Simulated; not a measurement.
# Al2O3 (R-3c): the host for defect calculations, part 2 of 2

Aim: the runs on the perfect crystal Al2O3 (R-3c) that a defect calculation needs first.

Plane-wave PAW DFT, PBEsol; relaxation of the defect-free supercell in its symmetry; PAW set soft_1 (the session's first sound run).

So far: The structure; Defect free supercell relaxed in its symmetry.

### 3. Defect free supercell relaxed from displaced atoms

This step: plane-wave PAW DFT, PBEsol; relaxation of the defect-free supercell from random displacements, a test of the host's stability; PAW set soft_1.

The input, pristine.rattled/input.yaml:

```yaml
crystal:
  lattice:
    - [4.7733053271, 2.7558691155, 8.6752450701]
    - [-4.7733053271, 2.7558691155, 8.6752450701]
    - [0.0, -5.5117382311, 8.6752450701]
  atoms:
    - { symbol: Al, position: [0.3239765989, 0.3239765989, 0.3239765989] }
    - { symbol: Al, position: [0.4260234011, 0.4260234011, 0.4260234011] }
    - { symbol: Al, position: [0.0739765989, 0.0739765989, 0.0739765989] }
    - { symbol: Al, position: [0.1760234011, 0.1760234011, 0.1760234011] }
    - { symbol: O, position: [0.2220841528, 0.0279158472, 0.375] }
    - { symbol: O, position: [0.4720841528, 0.125, 0.2779158472] }
    - { symbol: O, position: [0.0279158472, 0.375, 0.2220841528] }
    - { symbol: O, position: [0.375, 0.2220841528, 0.0279158472] }
    - { symbol: O, position: [0.125, 0.2779158472, 0.4720841528] }
    - { symbol: O, position: [0.2779158472, 0.4720841528, 0.125] }
    - { symbol: Al, position: [0.3239765989, 0.3239765989, 0.8239765989] }
    - { symbol: Al, position: [0.4260234011, 0.4260234011, 0.9260234011] }
    - { symbol: Al, position: [0.0739765989, 0.0739765989, 0.5739765989] }
    - { symbol: Al, position: [0.1760234011, 0.1760234011, 0.6760234011] }
    - { symbol: O, position: [0.2220841528, 0.0279158472, 0.875] }
    - { symbol: O, position: [0.4720841528, 0.125, 0.7779158473] }
    - { symbol: O, position: [0.0279158472, 0.375, 0.7220841528] }
    - { symbol: O, position: [0.375, 0.2220841528, 0.5279158472] }
    - { symbol: O, position: [0.125, 0.2779158472, 0.9720841528] }
    - { symbol: O, position: [0.2779158472, 0.4720841528, 0.625] }
    - { symbol: Al, position: [0.3239765989, 0.8239765989, 0.3239765989] }
    - { symbol: Al, position: [0.4260234011, 0.9260234011, 0.4260234011] }
    - { symbol: Al, position: [0.0739765989, 0.5739765989, 0.0739765989] }
    - { symbol: Al, position: [0.1760234011, 0.6760234011, 0.1760234011] }
    - { symbol: O, position: [0.2220841528, 0.5279158472, 0.375] }
    - { symbol: O, position: [0.4720841528, 0.625, 0.2779158472] }
    - { symbol: O, position: [0.0279158472, 0.875, 0.2220841528] }
    - { symbol: O, position: [0.375, 0.7220841528, 0.0279158472] }
    - { symbol: O, position: [0.125, 0.7779158473, 0.4720841528] }
    - { symbol: O, position: [0.2779158472, 0.9720841528, 0.125] }
    - { symbol: Al, position: [0.3239765989, 0.8239765989, 0.8239765989] }
    - { symbol: Al, position: [0.4260234011, 0.9260234011, 0.9260234011] }
    - { symbol: Al, position: [0.0739765989, 0.5739765989, 0.5739765989] }
    - { symbol: Al, position: [0.1760234011, 0.6760234011, 0.6760234011] }
    - { symbol: O, position: [0.2220841528, 0.5279158472, 0.875] }
    - { symbol: O, position: [0.4720841528, 0.625, 0.7779158473] }
    - { symbol: O, position: [0.0279158472, 0.875, 0.7220841528] }
    - { symbol: O, position: [0.375, 0.7220841528, 0.5279158472] }
    - { symbol: O, position: [0.125, 0.7779158473, 0.9720841528] }
    - { symbol: O, position: [0.2779158472, 0.9720841528, 0.625] }
    - { symbol: Al, position: [0.8239765989, 0.3239765989, 0.3239765989] }
    - { symbol: Al, position: [0.9260234011, 0.4260234011, 0.4260234011] }
    - { symbol: Al, position: [0.5739765989, 0.0739765989, 0.0739765989] }
    - { symbol: Al, position: [0.6760234011, 0.1760234011, 0.1760234011] }
    - { symbol: O, position: [0.7220841528, 0.0279158472, 0.375] }
    - { symbol: O, position: [0.9720841528, 0.125, 0.2779158472] }
    - { symbol: O, position: [0.5279158472, 0.375, 0.2220841528] }
    - { symbol: O, position: [0.875, 0.2220841528, 0.0279158472] }
    - { symbol: O, position: [0.625, 0.2779158472, 0.4720841528] }
    - { symbol: O, position: [0.7779158473, 0.4720841528, 0.125] }
    - { symbol: Al, position: [0.8239765989, 0.3239765989, 0.8239765989] }
    - { symbol: Al, position: [0.9260234011, 0.4260234011, 0.9260234011] }
    - { symbol: Al, position: [0.5739765989, 0.0739765989, 0.5739765989] }
    - { symbol: Al, position: [0.6760234011, 0.1760234011, 0.6760234011] }
    - { symbol: O, position: [0.7220841528, 0.0279158472, 0.875] }
    - { symbol: O, position: [0.9720841528, 0.125, 0.7779158473] }
    - { symbol: O, position: [0.5279158472, 0.375, 0.7220841528] }
    - { symbol: O, position: [0.875, 0.2220841528, 0.5279158472] }
    - { symbol: O, position: [0.625, 0.2779158472, 0.9720841528] }
    - { symbol: O, position: [0.7779158473, 0.4720841528, 0.625] }
    - { symbol: Al, position: [0.8239765989, 0.8239765989, 0.3239765989] }
    - { symbol: Al, position: [0.9260234011, 0.9260234011, 0.4260234011] }
    - { symbol: Al, position: [0.5739765989, 0.5739765989, 0.0739765989] }
    - { symbol: Al, position: [0.6760234011, 0.6760234011, 0.1760234011] }
    - { symbol: O, position: [0.7220841528, 0.5279158472, 0.375] }
    - { symbol: O, position: [0.9720841528, 0.625, 0.2779158472] }
    - { symbol: O, position: [0.5279158472, 0.875, 0.2220841528] }
    - { symbol: O, position: [0.875, 0.7220841528, 0.0279158472] }
    - { symbol: O, position: [0.625, 0.7779158473, 0.4720841528] }
    - { symbol: O, position: [0.7779158473, 0.9720841528, 0.125] }
    - { symbol: Al, position: [0.8239765989, 0.8239765989, 0.8239765989] }
    - { symbol: Al, position: [0.9260234011, 0.9260234011, 0.9260234011] }
    - { symbol: Al, position: [0.5739765989, 0.5739765989, 0.5739765989] }
    - { symbol: Al, position: [0.6760234011, 0.6760234011, 0.6760234011] }
    - { symbol: O, position: [0.7220841528, 0.5279158472, 0.875] }
    - { symbol: O, position: [0.9720841528, 0.625, 0.7779158473] }
    - { symbol: O, position: [0.5279158472, 0.875, 0.7220841528] }
    - { symbol: O, position: [0.875, 0.7220841528, 0.5279158472] }
    - { symbol: O, position: [0.625, 0.7779158473, 0.9720841528] }
    - { symbol: O, position: [0.7779158473, 0.9720841528, 0.625] }
basis:
  ecutwfc: 420
  xc_grid: 2
hamiltonian:
  xc: pbesol
  pseudopotentials: { kind: paw, paw: { folder: soft_1 }, xc_functional: pbe }
kpoints:
  mp_grid: { grid: [1, 1, 1] }
scf:
  occupations: { method: fermi_dirac, width: 0.01 }
  max_iter: 100
  lower_state_search: "off"
output:
  forces: true
relax:
  f_tol: 0.015
  max_steps: 120
  random_displacement: { amplitude: 0.06, seed: 8004 }
checkpoint:
  write: "../pristine.rattled.run"
  compress: false
  write_wavefunctions: false
  write_every: 100000
```

Run with:

```bash
> dft run input.yaml --threads 8 --pin off --max-ram 18841MiB --backend cpu --events-out ev --progress --plain --runs-dir out
```

Numbers of over 12 decimals in the logs are rounded to 6 here.

What it wrote:

```text
[...]
Crystal: 80 atoms, lattice volume = 684.717 Å³
Basis set: ecut = 420 eV, 13355 PW (Γ), exchange–correlation on 144×144×144 points (8 copies of the dense FFT grid, shifted against one another)
Bands: 272, of which v1, the nominal top of the filled ones, is band 192 counted from 1 (191 counted from 0)
Symmetry: 1 space group operations
k-points: 1
[...]
SCF iter   1: F=—  HF=-43854.411181 eV  |F-HF|=—  |Δ(HF+E_count)|=         —  Δρ=1.19e-1  dr2=9.26e1  ethr=3.10e-3  ⟨swp⟩=6.0  Hψ=1155  notcnv=0  defer=53
[...]
SCF iter   9: F=-43827.839992 eV  HF=-43827.839992 eV  |F-HF|=1.40e-8  |Δ(HF+E_count)|=   1.66e-6  Δρ=5.01e-6  dr2=9.67e-8  ethr=1.46e-9  ⟨swp⟩=4.0  Hψ=738  notcnv=0
SCF 1 converged in 9 iterations: F = -43827.839992 eV  dr2 = 9.67e-8
[...]
relax step   1: F+E_penalty+E_count = -43827.83999200 eV  Δ(F+E_penalty+E_count) = +0.000e0 eV  max|allowed force component| = 2.084e0 eV/Å  Δτ_max = 0.0000 Å  (9 SCF iters, dr2 threshold 5.63e-6 eV, accepted)
[...]
relax step   2: F+E_penalty+E_count = -43829.65458674 eV  Δ(F+E_penalty+E_count) = -1.815e0 eV  max|allowed force component| = 1.213e0 eV/Å  Δτ_max = 0.0528 Å  (5 SCF iters, dr2 threshold 1.00e-4 eV, accepted)
relax step   3: F+E_penalty+E_count = -43830.69733323 eV  Δ(F+E_penalty+E_count) = -1.043e0 eV  max|allowed force component| = 1.464e-2 eV/Å  Δτ_max = 0.0613 Å  (5 SCF iters, dr2 threshold 9.20e-5 eV, accepted)
iter 1 solved again at ethr=5.64e-9 eV; its pass at ethr=3.10e-3 eV (dr2=2.17e-5 eV) is discarded
[...]
SCF iter   4: F=-43830.697341 eV  HF=-43830.697341 eV  |F-HF|=1.41e-8  |Δ(HF+E_count)|=   5.72e-8  Δρ=2.35e-6  dr2=2.55e-8  ethr=2.60e-11  ⟨swp⟩=3.0  Hψ=808  notcnv=0
SCF 4 converged in 4 iterations: F = -43830.697341 eV  dr2 = 2.55e-8
relax step   4: F+E_penalty+E_count = -43830.69734095 eV  Δ(F+E_penalty+E_count) = -7.720e-6 eV  max|allowed force component| = 1.455e-2 eV/Å  Δτ_max = 0.0000 Å  (4 SCF iters, accepted)
SCF converged after 4 iterations
Free energy (F): -43830.697341 eV
[...]
Internal energy: -43830.697341 eV  (E = F + TS)
E sigma→0 (E₀):  -43830.697341 eV
Fermi energy:    10.533829 eV
[...]
--- Forces (eV/Å), atoms counted from 1 ---
  atom   1  Al    -0.00195449     0.00355537     0.00677867
  atom   2  Al     0.00068596    -0.00429640    -0.00540383
  atom   3  Al    -0.00536806    -0.00047557    -0.00582277
  atom   4  Al    -0.00077730     0.00573076    -0.00113511
  atom   5  O      0.00112118     0.00543258     0.00462266
  atom   6  O     -0.00028059     0.00382876     0.00494364
  atom   7  O     -0.00164060    -0.00193011     0.00433340
  atom   8  O     -0.00006459     0.00679594    -0.00051102
  atom   9  O      0.00127016     0.00194781     0.00262323
  atom  10  O     -0.00591170    -0.00295167    -0.00574879
  atom  11  Al     0.00241552    -0.00831159    -0.00448829
  atom  12  Al    -0.00136695    -0.00418336     0.00145880
  atom  13  Al    -0.00089727    -0.00041211    -0.00836068
  atom  14  Al     0.00041275    -0.01081298     0.00343899
  atom  15  O     -0.00181159     0.00424510    -0.00260659
  atom  16  O      0.00644857     0.00140879     0.00011089
  atom  17  O      0.00014157     0.00181056     0.00385574
  atom  18  O     -0.00229288     0.00699504     0.00469239
  atom  19  O      0.00033975     0.00439479     0.00034865
  atom  20  O     -0.00266477     0.00310005     0.00394416
  atom  21  Al     0.00090479    -0.00659856     0.00060713
  atom  22  Al     0.00042391    -0.00296268     0.01455056
  atom  23  Al     0.00498003    -0.00179774     0.00233751
  atom  24  Al     0.00056806     0.00508610     0.00170648
  atom  25  O      0.00545416     0.00386140    -0.00280722
  atom  26  O      0.00402726     0.00250545     0.00268156
  atom  27  O      0.00154481    -0.00425236     0.00185051
  atom  28  O     -0.00583554    -0.00056070    -0.00079591
  atom  29  O      0.00288546    -0.00603532    -0.00284538
  atom  30  O      0.00339841     0.00360384    -0.00291773
  atom  31  Al     0.00343033     0.00597729    -0.00163840
  atom  32  Al     0.00457766    -0.00542394     0.00801411
  atom  33  Al    -0.00879056     0.00472486    -0.00899897
  atom  34  Al     0.00048437    -0.00599109    -0.00191195
  atom  35  O      0.00386330    -0.00176612     0.00282193
  atom  36  O     -0.00061696     0.00009159    -0.00730326
  atom  37  O     -0.00565616    -0.00340262    -0.00079121
  atom  38  O     -0.00100719    -0.00005675    -0.00614813
  atom  39  O      0.00120216     0.00481168     0.00073679
  atom  40  O     -0.00390730     0.00249935    -0.00087402
  atom  41  Al    -0.00348741     0.00131334    -0.00958927
  atom  42  Al    -0.00370247     0.00640686     0.00526766
  atom  43  Al     0.00518149     0.00297093     0.00115013
  atom  44  Al    -0.00690442    -0.00251661    -0.00041953
  atom  45  O      0.00415978     0.00465877    -0.00400848
  atom  46  O     -0.00286860    -0.00288457     0.00251358
  atom  47  O      0.00096149    -0.00055775     0.00260654
  atom  48  O     -0.00460367    -0.00060120    -0.00022472
  atom  49  O     -0.00140119    -0.00503358     0.00824598
  atom  50  O      0.00097573    -0.00169429     0.00039593
  atom  51  Al     0.00685690     0.00829592    -0.00695487
  atom  52  Al     0.00480538    -0.00280487    -0.00914263
  atom  53  Al    -0.00401999     0.00242589    -0.00137355
  atom  54  Al    -0.00714316     0.00106050    -0.00468357
  atom  55  O      0.00141950    -0.00124270     0.00345261
  atom  56  O     -0.00039900    -0.00112773     0.00654089
  atom  57  O     -0.00766210    -0.00133240     0.00610066
  atom  58  O      0.00730102    -0.00329238    -0.00036662
  atom  59  O     -0.00004863     0.00341440    -0.00039341
  atom  60  O     -0.00041086    -0.00388588     0.00325387
  atom  61  Al     0.00141130     0.00090447    -0.00318034
  atom  62  Al     0.00198312     0.00427568     0.00412694
  atom  63  Al     0.01130264    -0.00170400    -0.00309355
  atom  64  Al     0.00118120     0.00888813    -0.00871866
  atom  65  O     -0.00020647    -0.00447721     0.00211103
  atom  66  O     -0.00061501    -0.00081148    -0.00660465
  atom  67  O     -0.00075562    -0.00078959    -0.00494390
  atom  68  O     -0.00239141    -0.00262172     0.00753313
  atom  69  O      0.00443325    -0.00987779    -0.00646157
  atom  70  O     -0.00157212     0.00106385    -0.00291122
  atom  71  Al     0.00193271    -0.00539919    -0.00993367
  atom  72  Al    -0.00573951     0.00505055     0.00344014
  atom  73  Al    -0.00214419    -0.00171948    -0.00222644
  atom  74  Al     0.00070671     0.00170206     0.00826689
  atom  75  O      0.00026504    -0.00583253     0.00304831
  atom  76  O     -0.00099056    -0.00044543     0.00597671
  atom  77  O     -0.00009255    -0.00006327    -0.00358649
  atom  78  O      0.00538107    -0.00077577     0.00438818
  atom  79  O     -0.00081070    -0.00062301     0.00363162
  atom  80  O     -0.00198951    -0.00048829     0.00141954
  max |Σ_I F_I| component: 3.49e-5 eV/Å
--- Relaxed structure (4 steps of the walk, 4 accepted, 0 SCFs on fresh bases) ---
  F+E_penalty+E_count = -43830.69734095 eV   max|allowed force component| = 1.455e-2 eV/Å
  atoms:
    - { symbol: Al, position: [0.323607, 0.323966, 0.324350] }
    - { symbol: Al, position: [0.425698, 0.426144, 0.426363] }
    - { symbol: Al, position: [0.073633, 0.074066, 0.074362] }
    - { symbol: Al, position: [0.175644, 0.176121, 0.176473] }
    - { symbol: O, position: [0.221485, 0.028101, 0.375458] }
    - { symbol: O, position: [0.471516, 0.125028, 0.278484] }
    - { symbol: O, position: [0.027705, 0.375100, 0.222281] }
    - { symbol: O, position: [0.374580, 0.222049, 0.028508] }
    - { symbol: O, position: [0.124621, 0.278111, 0.472322] }
    - { symbol: O, position: [0.277764, 0.472010, 0.125372] }
    - { symbol: Al, position: [0.323598, 0.324145, 0.824304] }
    - { symbol: Al, position: [0.425708, 0.426146, 0.926393] }
    - { symbol: Al, position: [0.073592, 0.074056, 0.574417] }
    - { symbol: Al, position: [0.175673, 0.176144, 0.676376] }
    - { symbol: O, position: [0.221530, 0.028152, 0.875418] }
    - { symbol: O, position: [0.471498, 0.125184, 0.778425] }
    - { symbol: O, position: [0.027671, 0.375063, 0.722340] }
    - { symbol: O, position: [0.374618, 0.221947, 0.528467] }
    - { symbol: O, position: [0.124611, 0.278202, 0.972338] }
    - { symbol: O, position: [0.277716, 0.472001, 0.625364] }
    - { symbol: Al, position: [0.323584, 0.824115, 0.324244] }
    - { symbol: Al, position: [0.425621, 0.926070, 0.426412] }
    - { symbol: Al, position: [0.073588, 0.574072, 0.074317] }
    - { symbol: Al, position: [0.175618, 0.676065, 0.176542] }
    - { symbol: O, position: [0.221507, 0.528139, 0.375475] }
    - { symbol: O, position: [0.471491, 0.625146, 0.278445] }
    - { symbol: O, position: [0.027690, 0.875121, 0.222291] }
    - { symbol: O, position: [0.374587, 0.722023, 0.028479] }
    - { symbol: O, position: [0.124654, 0.778219, 0.472270] }
    - { symbol: O, position: [0.277693, 0.972082, 0.125353] }
    - { symbol: Al, position: [0.323500, 0.824046, 0.824457] }
    - { symbol: Al, position: [0.425634, 0.926214, 0.926320] }
    - { symbol: Al, position: [0.073623, 0.573993, 0.574440] }
    - { symbol: Al, position: [0.175737, 0.676212, 0.676301] }
    - { symbol: O, position: [0.221578, 0.528225, 0.875306] }
    - { symbol: O, position: [0.471601, 0.625105, 0.778478] }
    - { symbol: O, position: [0.027749, 0.875073, 0.722310] }
    - { symbol: O, position: [0.374718, 0.722011, 0.528437] }
    - { symbol: O, position: [0.124565, 0.778116, 0.972405] }
    - { symbol: O, position: [0.277696, 0.971952, 0.625443] }
    - { symbol: Al, position: [0.823631, 0.324050, 0.324344] }
    - { symbol: Al, position: [0.925668, 0.426078, 0.426454] }
    - { symbol: Al, position: [0.573524, 0.074102, 0.074384] }
    - { symbol: Al, position: [0.675728, 0.176093, 0.176442] }
    - { symbol: O, position: [0.721529, 0.028186, 0.375436] }
    - { symbol: O, position: [0.971581, 0.125078, 0.278440] }
    - { symbol: O, position: [0.527669, 0.375116, 0.222285] }
    - { symbol: O, position: [0.874658, 0.222013, 0.028468] }
    - { symbol: O, position: [0.624667, 0.278143, 0.472215] }
    - { symbol: O, position: [0.777657, 0.472079, 0.125390] }
    - { symbol: Al, position: [0.823546, 0.324095, 0.824445] }
    - { symbol: Al, position: [0.925654, 0.426216, 0.926457] }
    - { symbol: Al, position: [0.573580, 0.074056, 0.574370] }
    - { symbol: Al, position: [0.675726, 0.176086, 0.676424] }
    - { symbol: O, position: [0.721534, 0.028148, 0.875407] }
    - { symbol: O, position: [0.971499, 0.125093, 0.778450] }
    - { symbol: O, position: [0.527764, 0.375048, 0.722280] }
    - { symbol: O, position: [0.874611, 0.222089, 0.528416] }
    - { symbol: O, position: [0.624617, 0.278135, 0.972372] }
    - { symbol: O, position: [0.777689, 0.472027, 0.625369] }
    - { symbol: Al, position: [0.823602, 0.824063, 0.324376] }
    - { symbol: Al, position: [0.925633, 0.926113, 0.426448] }
    - { symbol: Al, position: [0.573520, 0.574181, 0.074304] }
    - { symbol: Al, position: [0.675633, 0.676142, 0.176484] }
    - { symbol: O, position: [0.721583, 0.528190, 0.375342] }
    - { symbol: O, position: [0.971590, 0.625058, 0.278504] }
    - { symbol: O, position: [0.527699, 0.875109, 0.222313] }
    - { symbol: O, position: [0.874637, 0.721983, 0.028405] }
    - { symbol: O, position: [0.624636, 0.778261, 0.472266] }
    - { symbol: O, position: [0.777707, 0.972006, 0.125421] }
    - { symbol: Al, position: [0.823617, 0.824091, 0.824342] }
    - { symbol: Al, position: [0.925646, 0.926082, 0.926488] }
    - { symbol: Al, position: [0.573676, 0.574038, 0.574328] }
    - { symbol: Al, position: [0.675619, 0.676166, 0.676399] }
    - { symbol: O, position: [0.721565, 0.528200, 0.875341] }
    - { symbol: O, position: [0.971574, 0.625118, 0.778384] }
    - { symbol: O, position: [0.527685, 0.875115, 0.722354] }
    - { symbol: O, position: [0.874608, 0.722049, 0.528449] }
    - { symbol: O, position: [0.624599, 0.778195, 0.972284] }
    - { symbol: O, position: [0.777711, 0.972034, 0.625394] }
```

It took 9.3 s on 8 threads of Arm Neoverse V1, shared host; peak memory 0.94 GiB; 64 s of CPU time.

The steps of the relaxation:

```csv
step,energy less that of the first step (eV),largest force component (eV/Å)
1,0.0000,2.0843
2,-1.8146,1.2134
3,-2.8573,0.0146
4,-2.8573,0.0146
```

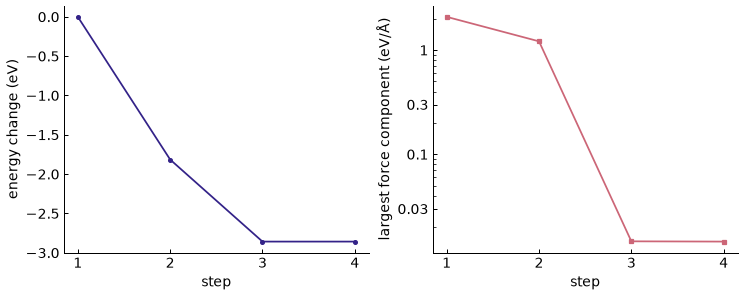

Energy and largest force along the relaxation.

The relaxation ends 36 meV an atom lower than the displaced start, with a largest force component of 0.015 eV/Å.

### 4. Results

```json
{
 "supercell relaxed in its symmetry less the displaced and relaxed one": "0.000 eV"
}
```

In words: The energy fell by 2.857 eV from the randomly displaced start; the atoms end within 0.005 Å of the sites as typed, once the mean shift is taken out. The displaced cell ends within 0.01 eV of the symmetric one relaxed in its symmetry, so no lower structure shows in this supercell. All at zero temperature.

[Logs are printed without paths, hosts, clocks, repeated set-up lines and the standing remarks that a program may print on its own settings, such as how far it seeks lower states.]

[Hosts, paths, dates, database ids (printed as entryN), source tags and the programs' standing remarks are cut or masked in the printed files.]

[Runs of the host that timed out are not shown.]

[For some hosts the program warned that the k-mesh of the response run may be too coarse for force constants and the static dielectric constant; such warnings are not always shown.]
